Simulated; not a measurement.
**Charge state +1 of V_F (site 1) in YF3 (Pnma)**

Wanted: the geometry of V_F (site 1) at charge +1 in YF3 (Pnma), and the states that it brings. We take a cell of 64 host atoms with 1 F taken out.

Main program and level: unnamed code; plane-wave PAW DFT, LDA; relaxation and single points of a defect supercell at fixed charge in a uniform background.

## 1. Set-up

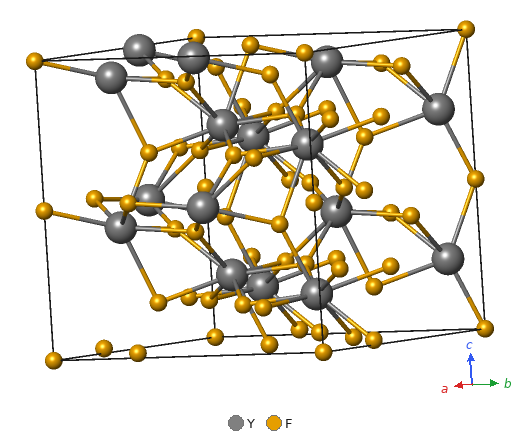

The cell as given, slightly off an axis (yttrium grey, fluorine orange). Bonds to atoms that aren't drawn are left out. Some periodic images of atoms are drawn too.

The cell holds 63 atoms: 16 Y and 47 F. Cell: a = 9.232 Å, b = 9.232 Å, c = 8.528 Å, α = 90.0°, β = 90.0°, γ = 86.1°. It derives from YF3 (space group Pnma). Nearest the centre at fractional (0.365, 0.385, 0.541): Y37 at 2.27 Å, Y1 at 2.29 Å, Y5 at 2.40 Å, F15 at 2.53 Å, F31 at 2.53 Å, F28 at 2.70 Å, F11 at 2.70 Å, F57 at 2.74 Å. The cell carries charge +1.

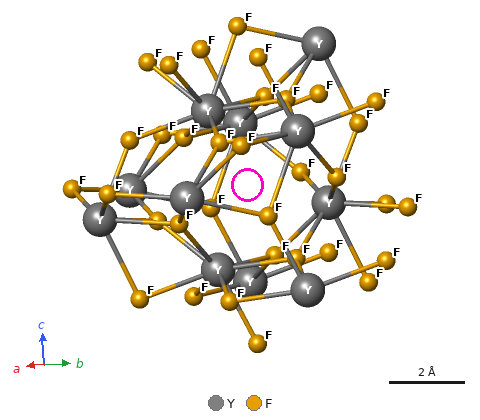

The atoms within 5 Å of the centre. A ring marks the centre wherever it is empty.

Known beforehand: the electronic dielectric constant, (2.84, 2.78, 2.71), and the static one, (9.26, 9.05, 12.51), computed on the host (DFPT, LDA).

The cell's shortest repeat is 8.5 Å.

## 2. Geometry, LDA

Each atom starts 0.08 Å or so off its site in a random direction: a symmetric start keeps its symmetry, and would miss off-centre moves and Jahn–Teller distortions. Forces are taken at one point at (¼, ¼, ¼). The cell holds 1 electron fewer than the neutral one, with a uniform background that keeps it neutral on the whole.

qp1.relax/input.yaml

```yaml
crystal:
  lattice:
    - [6.30141274, 6.74710323, 0.0]
    - [-6.30141274, 6.74710323, 0.0]
    - [0.0, 0.0, 8.52786762]
  atoms:
    - { symbol: "Y", position: [0.19016963, 0.55983037, 0.46742362] }
    - { symbol: "Y", position: [0.69016963, 0.05983037, 0.46742362] }
    - { symbol: "Y", position: [0.05983037, 0.19016963, 0.21742362] }
    - { symbol: "Y", position: [0.55983037, 0.69016963, 0.21742362] }
    - { symbol: "Y", position: [0.44016963, 0.30983037, 0.28257638] }
    - { symbol: "Y", position: [0.94016963, 0.80983037, 0.28257638] }
    - { symbol: "Y", position: [0.30983037, 0.94016963, 0.03257638] }
    - { symbol: "Y", position: [0.80983037, 0.44016963, 0.03257638] }
    - { symbol: F, position: [0.30147526, 0.1353757, 0.19247466] }
    - { symbol: F, position: [0.80147526, 0.6353757, 0.19247466] }
    - { symbol: F, position: [0.44852474, 0.1146243, 0.44247466] }
    - { symbol: F, position: [0.94852474, 0.6146243, 0.44247466] }
    - { symbol: F, position: [0.3646243, 0.69852474, 0.05752534] }
    - { symbol: F, position: [0.8646243, 0.19852474, 0.05752534] }
    - { symbol: F, position: [0.3853757, 0.55147526, 0.30752534] }
    - { symbol: F, position: [0.8853757, 0.05147526, 0.30752534] }
    - { symbol: F, position: [0.38542103, 0.86457897, 0.29143999] }
    - { symbol: F, position: [0.88542103, 0.36457897, 0.29143999] }
    - { symbol: F, position: [0.36457897, 0.38542103, 0.04143999] }
    - { symbol: F, position: [0.86457897, 0.88542103, 0.04143999] }
    - { symbol: F, position: [0.13542103, 0.11457897, 0.45856001] }
    - { symbol: F, position: [0.63542103, 0.61457897, 0.45856001] }
    - { symbol: F, position: [0.11457897, 0.63542103, 0.20856001] }
    - { symbol: F, position: [0.61457897, 0.13542103, 0.20856001] }
    - { symbol: F, position: [0.1146243, 0.94852474, 0.19247466] }
    - { symbol: F, position: [0.6146243, 0.44852474, 0.19247466] }
    - { symbol: F, position: [0.1353757, 0.80147526, 0.44247466] }
    - { symbol: F, position: [0.6353757, 0.30147526, 0.44247466] }
    - { symbol: F, position: [0.05147526, 0.3853757, 0.05752534] }
    - { symbol: F, position: [0.55147526, 0.8853757, 0.05752534] }
    - { symbol: F, position: [0.19852474, 0.3646243, 0.30752534] }
    - { symbol: F, position: [0.69852474, 0.8646243, 0.30752534] }
    - { symbol: "Y", position: [0.19016963, 0.55983037, 0.96742362] }
    - { symbol: "Y", position: [0.69016963, 0.05983037, 0.96742362] }
    - { symbol: "Y", position: [0.05983037, 0.19016963, 0.71742362] }
    - { symbol: "Y", position: [0.55983037, 0.69016963, 0.71742362] }
    - { symbol: "Y", position: [0.44016963, 0.30983037, 0.78257638] }
    - { symbol: "Y", position: [0.94016963, 0.80983037, 0.78257638] }
    - { symbol: "Y", position: [0.30983037, 0.94016963, 0.53257638] }
    - { symbol: "Y", position: [0.80983037, 0.44016963, 0.53257638] }
    - { symbol: F, position: [0.30147526, 0.1353757, 0.69247466] }
    - { symbol: F, position: [0.80147526, 0.6353757, 0.69247466] }
    - { symbol: F, position: [0.44852474, 0.1146243, 0.94247466] }
    - { symbol: F, position: [0.94852474, 0.6146243, 0.94247466] }
    - { symbol: F, position: [0.3646243, 0.69852474, 0.55752534] }
    - { symbol: F, position: [0.8646243, 0.19852474, 0.55752534] }
    - { symbol: F, position: [0.3853757, 0.55147526, 0.80752534] }
    - { symbol: F, position: [0.8853757, 0.05147526, 0.80752534] }
    - { symbol: F, position: [0.38542103, 0.86457897, 0.79143999] }
    - { symbol: F, position: [0.88542103, 0.36457897, 0.79143999] }
    - { symbol: F, position: [0.86457897, 0.88542103, 0.54143999] }
    - { symbol: F, position: [0.13542103, 0.11457897, 0.95856001] }
    - { symbol: F, position: [0.63542103, 0.61457897, 0.95856001] }
    - { symbol: F, position: [0.11457897, 0.63542103, 0.70856001] }
    - { symbol: F, position: [0.61457897, 0.13542103, 0.70856001] }
    - { symbol: F, position: [0.1146243, 0.94852474, 0.69247466] }
    - { symbol: F, position: [0.6146243, 0.44852474, 0.69247466] }
    - { symbol: F, position: [0.1353757, 0.80147526, 0.94247466] }
    - { symbol: F, position: [0.6353757, 0.30147526, 0.94247466] }
    - { symbol: F, position: [0.05147526, 0.3853757, 0.55752534] }
    - { symbol: F, position: [0.55147526, 0.8853757, 0.55752534] }
    - { symbol: F, position: [0.19852474, 0.3646243, 0.80752534] }
    - { symbol: F, position: [0.69852474, 0.8646243, 0.80752534] }
  host:
    repeats: [1, 1, 2]
    atoms:
      - { symbol: "Y", position: [0.19016963, 0.55983037, 0.93484723] }
      - { symbol: "Y", position: [0.69016963, 0.05983037, 0.93484723] }
      # ... 30 more atoms of the perfect host
total_charge: 1
basis:
  ecutwfc: 420
  xc_grid: 2
hamiltonian:
  xc: lda
kpoints:
  mp_grid: { grid: [1, 1, 1], shift: [0.25, 0.25, 0.25] }
scf:
  occupations: { method: fixed }
  max_iter: 80
output:
  forces: true
  charged_corrections:
    epsilon: [2.84, 2.78, 2.71]
    static_epsilon: [9.26, 9.05, 12.51]
    defect_position: [0.364083, 0.385917, 0.542989]
relax:
  f_tol: 0.02
  max_steps: 80
  random_displacement: { amplitude: 0.08, seed: 185 }
checkpoint:
  write: "../qp1.relax.run"
  compress: false
  write_wavefunctions: true
  write_every: 100000
```

Run with:

```sh
dft run input.yaml --threads 4 --pin off --max-ram 6594MiB --backend cpu --events-out ev --progress --plain --runs-dir out
```

Numbers of over 12 decimals in the logs are rounded to 6 here.

Log:

```text
[... repeated set-up lines and file paths are left out, and long positions are rounded to six places ...]
Engine: dft, aarch64-unknown-linux-gnu
Pseudopotentials: kind: paw
Pseudopotential: Y, paw, valence charge 11, recommended cutoff 420 eV (normal), Y.paw
Pseudopotential: F, paw, valence charge 7, recommended cutoff 420 eV (normal), F.paw
Functional definition: SPW92
  exchange = slater_x
  correlation = pw_c
Crystal: 63 atoms, lattice volume = 725.146 Å³
Basis set: ecut = 420 eV, 14155 PW (Γ), exchange–correlation on 128×128×120 points (8 copies of the dense FFT grid, shifted against one another)
Bands: 315, of which v1, the nominal top of the filled ones, is band 252 counted from 1 (251 counted from 0)
Symmetry: 1 space group operations
k-points: 1
Non-local potential: Y, projectors of the file, l = 0: 3, l = 1: 2, l = 2: 2, l = 3: 1
Non-local potential: F, projectors of the file, l = 0: 2, l = 1: 2, l = 2: 1
PAW form: soft (Blöchl's): semilocal exchange-correlation on the pseudo side does not see the compensation charge
PAW frozen core: Y, regenerated for the run's functional, and the local potential with it (the file was generated under x = pbe(κ = 0.804, μ = 0.219515), c = pbe(β = 0.066725))
PAW frozen core: F, regenerated for the run's functional, and the local potential with it (the file was generated under x = pbe(κ = 0.804, μ = 0.219515), c = pbe(β = 0.066725))
PAW one-centre angular grid: Y, 590 points (default); XC on 64 Gauss nodes
PAW one-centre angular grid: F, 110 points (default); XC on 64 Gauss nodes
Initial density: superposition of atomic densities (neutral atoms scaled as one to the charged cell's electrons: chi_scale 0, normalization atom), corrected by the library's trained network
Initial wavefunctions: pseudopotential atomic-orbital guess
Functional: x = slater, c = lda
SCF iter   1: F=—  HF=-97378.477183 eV  |F-HF|=—  |Δ(HF+E_count)|=         —  Δρ=1.74e-2  dr2=1.85e0  ethr=1.77e-3  ⟨swp⟩=4.0  Hψ=869  notcnv=0  defer=60
preconditioner: auto → Resta (q_TF=auto, 2.568 Å⁻¹)  ε∞=3.9  [insulator: Δε(μ)=4.796 eV  Ē_g=17.626 eV  n_scr=202 (ndim 8)  ℏωp=30.0 eV  f_vac=0.032  ε∞_Penn≈3.9]
SCF iter   2: F=—  HF=-97377.998380 eV  |F-HF|=—  |Δ(HF+E_count)|=   4.79e-1  Δρ=4.96e-3  dr2=1.98e-1  ethr=3.67e-4  ⟨swp⟩=3.0  Hψ=482  notcnv=0  defer=60
SCF iter   3: F=—  HF=-97377.958396 eV  |F-HF|=—  |Δ(HF+E_count)|=   4.00e-2  Δρ=2.40e-3  dr2=8.23e-2  ethr=3.93e-5  ⟨swp⟩=4.0  Hψ=446  notcnv=0  defer=61
SCF iter   4: F=—  HF=-97377.938238 eV  |F-HF|=—  |Δ(HF+E_count)|=   2.02e-2  Δρ=6.14e-4  dr2=3.92e-3  ethr=1.63e-5  ⟨swp⟩=4.0  Hψ=450  notcnv=0  defer=61
SCF iter   5: F=—  HF=-97377.940231 eV  |F-HF|=—  |Δ(HF+E_count)|=   1.99e-3  Δρ=6.22e-4  dr2=1.69e-3  ethr=7.78e-7  ⟨swp⟩=2.0  Hψ=551  notcnv=0  defer=61
SCF iter   6: F=—  HF=-97377.939894 eV  |F-HF|=—  |Δ(HF+E_count)|=   3.37e-4  Δρ=1.00e-4  dr2=5.98e-5  ethr=3.35e-7  ⟨swp⟩=2.0  Hψ=492  notcnv=0  defer=61
SCF iter   7: F=-97377.939916 eV  HF=-97377.939916 eV  |F-HF|=3.21e-8  |Δ(HF+E_count)|=   2.19e-5  Δρ=2.42e-5  dr2=3.75e-6  ethr=1.98e-9  ⟨swp⟩=4.0  Hψ=825  notcnv=0
SCF 1 converged in 7 iterations: F = -97377.939916 eV  dr2 = 3.75e-6
  greatest PAW one-centre occupation: 0.993 electrons in one spin orbital (limit 2), on the Y atom at site 3 (counted from 0), in its partial waves of l = 0
relax step   1: F+E_penalty+E_count = -97377.93991565 eV  Δ(F+E_penalty+E_count) = +0.000e0 eV  max|allowed force component| = 3.267e0 eV/Å  Δτ_max = 0.0000 Å  (7 SCF iters, dr2 threshold 1.00e-5 eV, accepted)
[... the SCF cycles and remarks between the steps are left out from here to the last step ...]
relax step   2: F+E_penalty+E_count = -97380.07913767 eV  Δ(F+E_penalty+E_count) = -2.139e0 eV  max|allowed force component| = 1.005e0 eV/Å  Δτ_max = 0.1957 Å  (6 SCF iters, dr2 threshold 1.00e-4 eV, accepted)
relax step   3: F+E_penalty+E_count = -97380.48699746 eV  Δ(F+E_penalty+E_count) = -4.079e-1 eV  max|allowed force component| = 5.943e-2 eV/Å  Δτ_max = 0.1270 Å  (6 SCF iters, dr2 threshold 6.31e-5 eV, accepted)
SCF iter   1: F=—  HF=-97380.487726 eV  |F-HF|=—  |Δ(HF+E_count)|=         —  Δρ=5.84e-4  dr2=1.56e-3  ethr=3.11e-6  ⟨swp⟩=5.0  Hψ=585  notcnv=0  defer=61
SCF iter   2: F=—  HF=-97380.487296 eV  |F-HF|=—  |Δ(HF+E_count)|=   4.31e-4  Δρ=2.69e-4  dr2=3.19e-4  ethr=3.10e-7  ⟨swp⟩=3.0  Hψ=524  notcnv=0  defer=61
SCF iter   3: F=—  HF=-97380.487208 eV  |F-HF|=—  |Δ(HF+E_count)|=   8.80e-5  Δρ=7.79e-5  dr2=2.59e-5  ethr=6.34e-8  ⟨swp⟩=2.0  Hψ=483  notcnv=0  defer=59
SCF iter   4: F=—  HF=-97380.488518 eV  |F-HF|=—  |Δ(HF+E_count)|=   1.31e-3  Δρ=2.36e-5  dr2=2.62e-6  ethr=5.15e-9  ⟨swp⟩=2.0  Hψ=464  notcnv=0  defer=59
SCF iter   5: F=—  HF=-97380.488518 eV  |F-HF|=—  |Δ(HF+E_count)|=   3.99e-7  Δρ=4.41e-6  dr2=1.53e-7  ethr=5.19e-10  ⟨swp⟩=2.0  Hψ=508  notcnv=0  defer=59
SCF iter   6: F=-97380.488518 eV  HF=-97380.488518 eV  |F-HF|=4.50e-8  |Δ(HF+E_count)|=   3.71e-9  Δρ=3.64e-6  dr2=5.47e-8  ethr=1.98e-11  ⟨swp⟩=4.0  Hψ=824  notcnv=0
SCF 4 converged in 6 iterations: F = -97380.488518 eV  dr2 = 5.47e-8
relax step   4: F+E_penalty+E_count = -97380.48851791 eV  Δ(F+E_penalty+E_count) = -1.520e-3 eV  max|allowed force component| = 5.737e-3 eV/Å  Δτ_max = 0.0080 Å  (6 SCF iters, accepted)
NSCF: frozen V_eff on 1 k-points
the band table was solved once a step of the walk had ended and its energy, with any forces and stress, was formed, with the checks that follow a solve (1349 applications of the Hamiltonian). They found nothing against the state; [...]
SCF converged after 6 iterations
Free energy (F): -97380.488518 eV
Harris-Foulkes:  -97380.488518 eV  (|F-HF|=4.50e-8)
Internal energy: -97380.488518 eV  (E = F + TS)
E sigma→0 (E₀):  -97380.488518 eV
Fermi energy:    5.715973 eV
--- Per-component energies (eV) ---
  E_band       = -2429.151647
  E_kinetic    = 14569.795276
  E_local      = -32116.221883  (includes V_loc(G=0)·N_el)
  E_nonlocal   = 4414.108722
  E_hartree    = 11363.055689
  E_xc         = -6442.982636
  E_vxc        = -7961.245937  (∫ρ·V_xc dr)
  E_paw        = -52408.676519  (= ΣΔE_a)
  E_vpaw       = -4061.810342  (= ΣTr[D̂ρ^β])
  E_aug_tail   = 0.095296  (compensation charges beyond the density's cutoff)
  E_ewald      = -36770.258667
  E_core_change = 10.596203  (= ΣΔE_core)
  E_smearing   = -0.000000  (= −TS)
  E_closure    = -0.000000  (closes the sum)
  E_deformation_potential = 17.556636  (in the stress; not in F)
  Σ components = -97380.488518   (vs F -97380.488518, Δ=0.00e0)
--- Forces (eV/Å), atoms counted from 1 ---
  atom   1  Y      0.00288633     0.00058604    -0.00030746
  atom   2  Y     -0.00201579    -0.00065438     0.00114407
  [... 2 atoms left out ...]
  atom   5  Y     -0.00251891    -0.00120309     0.00163279
  [... 5 atoms left out ...]
  atom  11  F     -0.00131130     0.00159944    -0.00005768
  [... 3 atoms left out ...]
  atom  15  F      0.00033084    -0.00095980     0.00146584
  [... 12 atoms left out ...]
  atom  28  F      0.00143491    -0.00010880    -0.00064573
  [... 2 atoms left out ...]
  atom  31  F     -0.00086206     0.00021419    -0.00052591
  [... 5 atoms left out ...]
  atom  37  Y      0.00048864     0.00122113    -0.00481884
  [... 3 atoms left out ...]
  atom  41  F     -0.00086015    -0.00311031     0.00009905
  [... 5 atoms left out ...]
  atom  47  F     -0.00087562     0.00061150     0.00266550
  [... 9 atoms left out ...]
  atom  57  F     -0.00098406     0.00115603    -0.00114429
  [... 6 atoms left out ...]
  max |Σ_I F_I| component: 4.47e-5 eV/Å
--- Charged-cell corrections in eV (Makov–Payne, q = +1.000 e, ε = [9.260, 9.050, 12.510]) ---
  F (periodic)     = -97380.488518  (uncorrected; the corrections below are reported, never added to it)
  E_corr1          = +0.219743  (monopole, q²α_M/2ε̄L, of the cell on which ε is isotropic)
  F Makov-Payne    = -97380.268775  (F + E_corr1; no measured alignment; for a localised charge, not one spread in a band: unchecked)
  no potential alignment in this run, which stands beside a crystal: run the host's input off dft write-host-input, and read the two finished runs by dft place-levels (neither reads a slab, a wire or a sheet, whose cell leaves a vacuum)
--- Band table (eV) ---
  k-point 0: bands = ["-32.6937", "-32.6507", "-32.4978", "-32.4177", [... 307 left out ...] "15.9903", "16.0129", "16.0646", "16.0756"]
--- Relaxed structure (4 steps of the walk, 4 accepted, 0 SCFs on fresh bases) ---
  F+E_penalty+E_count = -97380.48851791 eV   max|allowed force component| = 5.737e-3 eV/Å
  atoms:
    - { symbol: Y, position: [0.179362, 0.570496, 0.458045] }
    - { symbol: Y, position: [0.688480, 0.061366, 0.469298] }
    [... 2 atoms left out ...]
    - { symbol: Y, position: [0.448713, 0.301164, 0.260329] }
    [... 5 atoms left out ...]
    - { symbol: F, position: [0.445207, 0.122921, 0.440184] }
    [... 3 atoms left out ...]
    - { symbol: F, position: [0.393726, 0.534695, 0.329582] }
    [... 12 atoms left out ...]
    - { symbol: F, position: [0.626730, 0.304664, 0.440371] }
    [... 2 atoms left out ...]
    - { symbol: F, position: [0.215294, 0.356070, 0.329785] }
    [... 5 atoms left out ...]
    - { symbol: Y, position: [0.444011, 0.305847, 0.798146] }
    [... 3 atoms left out ...]
    - { symbol: F, position: [0.305867, 0.144747, 0.687092] }
    [... 5 atoms left out ...]
    - { symbol: F, position: [0.381999, 0.548375, 0.798128] }
    [... 9 atoms left out ...]
    - { symbol: F, position: [0.605276, 0.443987, 0.687303] }
    [... 6 atoms left out ...]
```

The job ended after 41 s (4 threads of Arm Neoverse V2, shared host; peak memory 1.5 GiB; 2.6 min of CPU time).

Relaxation path:

```csv
step,energy less that of the first step (eV),largest force component (eV/Å)
1,0.0000,3.2666
2,-2.1392,1.0051
3,-2.5471,0.0594
4,-2.5486,0.0057
```

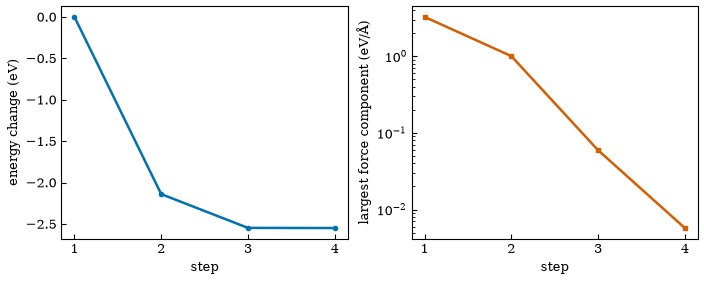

Energy and largest force along the relaxation.

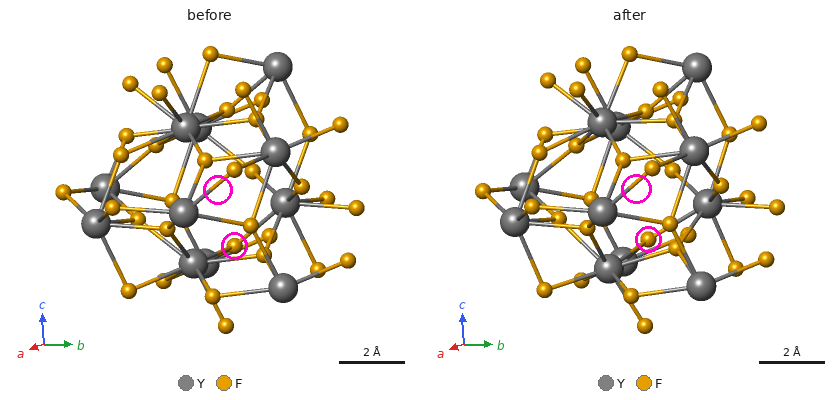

Before and after: the atoms that start within 5 Å of the centre. F31, which moves most, is ringed if it is among them. A ring with no atom in it marks the empty centre.

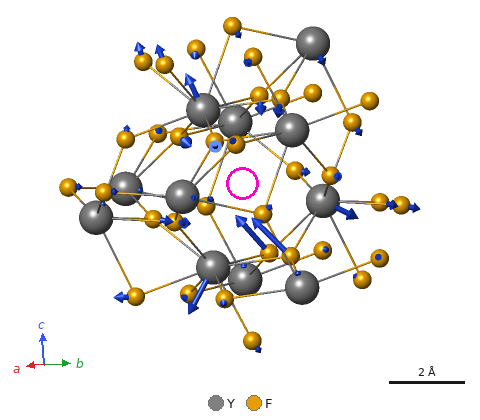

Displacements in the relaxation from the typed sites near the centre, exaggerated, the mean shift taken out; the longest in the cell stands for 0.26 Å. A ring marks the centre wherever it is empty.

The atoms that moved most (Å, from the sites as typed, ahead of the random displacement, the mean shift of all atoms taken out):

```csv
atom,dx,dy,dz,length
F31,0.167,0.056,0.196,0.263
F15,0.166,-0.056,0.194,0.261
Y5,0.116,0.000,-0.184,0.217
Y37,0.057,0.000,0.139,0.150
Y1,-0.128,0.000,-0.074,0.148
F41,-0.024,0.094,-0.040,0.105
F57,-0.023,-0.093,-0.038,0.103
F29,0.039,0.064,0.047,0.089
```

The largest force component ends at 0.0057 eV/Å, within the tolerance of 0.02 eV/Å. The energy fell by 2.55 eV, counted from the randomly displaced start.

The atoms nearest to the centre after the run:

```csv
atom,distance (Å)
F31,2.298
F15,2.299
Y37,2.408
Y1,2.439
Y5,2.622
F28,2.629
F11,2.632
F41,2.634
F57,2.635
F47,2.667
F62,2.670
```

(Part 1 of 2 ends here.)

[Logs are printed without paths, hosts, clocks, repeated set-up lines and the standing remarks that a program may print on its own settings, such as how far it seeks lower states.]

[Hosts, paths, dates, database ids (printed as entryN), source tags and the programs' standing remarks are cut or masked in the printed files.]

[A defect's name tells the site on which it was built; relaxed atoms can leave that site.]

[For some hosts the program warned that the k-mesh of the response run may be too coarse for force constants and the static dielectric constant; such warnings are not shown here.]
